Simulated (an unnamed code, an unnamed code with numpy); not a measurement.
# SnO2 (Cassiterite): pressure against V/V0, fitted and tested on a withheld row

System: SnO2 (Cassiterite), 2 Sn and 4 O in the cell, space group P4_2/mnm. Cell as run: a = 4.758, b = 4.758, c = 3.200 Å, angles 90.0, 90.0, 90.0°, 6 atoms. From the study “SnO2 (Cassiterite): band edges against volume”.

Method: DFT r2SCAN, scalar-relativistic, plane waves, PAW; PAW set soft_1 (unnamed code). Settings shared by all rows: cutoff 600 eV, 6×6×8 k-mesh. A parabola through the 5 volumes nearest rest with the conduction minimum at Γ gives dE_g/dlnV = -10.86 eV at V/V0 = 1, and the pressures give a bulk modulus of 203 GPa there, so the gap moves by 53 meV/GPa. Semilocal functionals usually give gaps that are too small, and light masses that are too light along with them. Spin–orbit coupling is left out, which can shift and split bands of the heavier elements.

Results; the value marked ? is withheld:

```csv
V/V0,pressure (GPa)
0.88,35.52
0.91,?
0.94,14.67
0.96,9.19
0.98,4.32
1,0.00
1.02,-3.80
1.04,-7.15
1.06,-10.06
```

What pressure should the row at V/V0 = 0.91 hold? Fit a suitable law to the other rows.

**Law.** The bulk modulus is B = −dP/d ln V, and it changes with volume, so the pressure is fitted as a parabola in u = ln(V/0.98). In symbols, P = c0 + c1 u + c2 u², with pressure in GPa.

**Fit.** Least squares on 8 rows gives c0 = 4.2943, c1 = -227.373 and c2 = 579.441.

| V/V0 | u | computed | fit | computed − fit |
| --- | --- | --- | --- | --- |
| 0.88 | -0.10763 | 35.52 | 35.479 | 0.041 |
| 0.94 | -0.041673 | 14.67 | 14.776 | -0.106 |
| 0.96 | -0.020619 | 9.19 | 9.229 | -0.039 |
| 0.98 | 0 | 4.32 | 4.294 | 0.026 |
| 1 | 0.020203 | 0.00 | -0.063 | 0.063 |
| 1.02 | 0.040005 | -3.80 | -3.874 | 0.074 |
| 1.04 | 0.059423 | -7.15 | -7.171 | 0.021 |
| 1.06 | 0.078472 | -10.06 | -9.980 | -0.080 |

At V = 0.98, where u = 0, the slope gives B = −dP/d ln V = 227 GPa. The fit crosses zero pressure at u = 0.0199, V = 0.9997.

**Prediction.** At V/V0 = 0.91, u = -0.074108, so the law predicts 24.327 GPa. The computed value is 24.20 GPa, 0.127 below the prediction (0.5 % of it). The row lies between fitted rows, so this is an interpolation. The miss is 2 times the rms residual of the fit, 0.063.

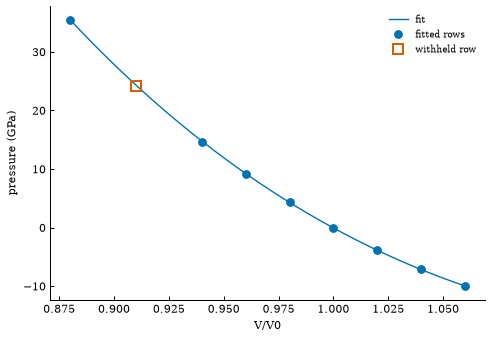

The rows, the fitted law and the withheld row.

Wall times in the study that this comes from, which may hold more runs than are used here (unnamed code, r2SCAN, SnO2, 6 atoms, cutoff 600 eV), all on 4 threads of Intel Xeon at 2.50GHz (Skylake/Cascade Lake), shared host:

| run | k-mesh | dense mesh | runs | wall time |
| --- | --- | --- | --- | --- |
| SCF | 4×4×6 | – | 1 | 9.6 s |
| cell relaxation | 6×6×8 | – | 11 | 30 to 66 s each |
| SCF, dense-mesh levels and bands, from a saved state | 6×6×8 | 8×8×10 | 7 | 19 to 25 s each |
| SCF and states at listed k-points, from a saved state | 6×6×8 | – | 9 | 17 to 23 s each |
| SCF, dense-mesh levels and bands, from a saved state | 6×6×8 | 6×6×10 | 2 | 16 to 20 s each |

Each time is that of one step. Some steps read the files of earlier runs, which need not all be listed here.

[Launcher and loader lines and one remark on files are left out of these logs.]

[Logs are printed without paths, hosts, clocks, repeated set-up lines and the standing remarks that a program may print on its own settings, such as how far it seeks lower states.]

[Hosts, paths, dates, database ids (printed as entryN), source tags and the programs' standing remarks are cut or masked in the printed files.]
